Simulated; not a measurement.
# Charge states of V_F in KPF₆

An F vacancy (V_F) in KPF₆ (R3̄), in a supercell of 64 atoms, by PBEsol. Formation energies are given with chemical potentials of the pure elements. For F this is the F-rich limit, where the defect costs the most; other conditions shift all charge states alike. Each straight piece belongs to one charge state, whose charge is the slope; dots mark the transition levels.

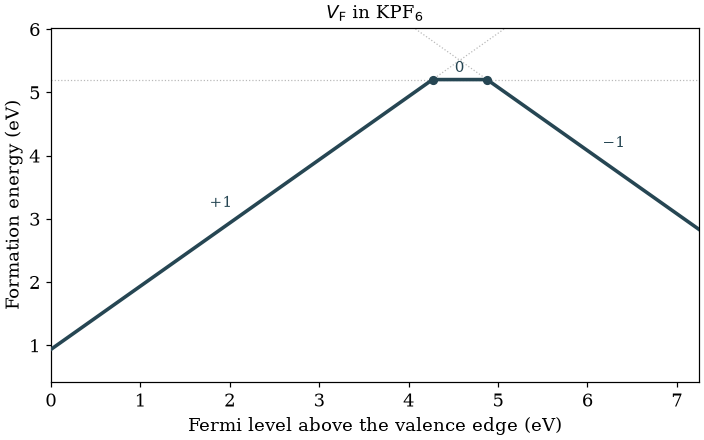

As the Fermi level rises through the gap, the lowest state goes +1 → 0 → −1. The transition levels are ε(+1/0) = 4.27 eV and ε(0/−1) = 4.88 eV, counted from the valence edge.

Charge states from +1 to −1 were run. Charged states carry corrections for the periodic images and the potential's zero, of up to 0.42 eV. PBEsol gives a gap of 7.25 eV, probably less than the measured one, and it can misplace deep levels by an eV or more. The host's structure is taken as given; whether KPF₆ has it at room conditions isn't tested.

Unless a measurement is named, the values are calculated.

Measured cost of this study's runs, whether or not they are used above, all on 4 threads of Arm Neoverse V2, shared host:

| run | level | formula | atoms | charge | k-mesh | cutoff | wall time |
| --- | --- | --- | --- | --- | --- | --- | --- |
| cell relaxation | PBEsol | KPF6 | 8 | 0 | 6×6×6 | 420 eV | 24 s |
| DFPT phonons | PBEsol | KPF6 | 8 | 0 | 5×5×5 | 420 eV | 72 s |
| relaxation of atoms | PBEsol | K8P8F47 | 63 | -1 | 1×1×1 | 420 eV | 1.7 min |
| relaxation of atoms | PBEsol, spin-polarised | K8P8F47 | 63 | 0 | 1×1×1 | 420 eV | 2.5 min |
| relaxation of atoms | PBEsol | K8P8F47 | 63 | +1 | 1×1×1 | 420 eV | 2 min |
| relaxation of atoms | PBEsol | KPF6 | 8 | 0 | 2×2×2 | 420 eV | 0.64 s |
| SCF, from a saved state | PBEsol | K8P8F47 | 63 | -1 | 1×1×1 | 420 eV | 10 s |
| SCF and fields at the nuclei, from a saved state | PBEsol, spin-polarised | K8P8F47 | 63 | 0 | 1×1×1 | 420 eV | 24 s |
| SCF, from a saved state | PBEsol | K8P8F47 | 63 | +1 | 1×1×1 | 420 eV | 11 s |
| SCF and bands | PBEsol | KPF6 | 8 | 0 | 2×2×2 | 420 eV | 2.5 s |
| place-levels (post-processing) | PBEsol | K8P8F47 | 63 | 0 | – | – | 0.16 s |

Each time is that of one step. Some steps read the files of earlier runs, which need not all be listed here.
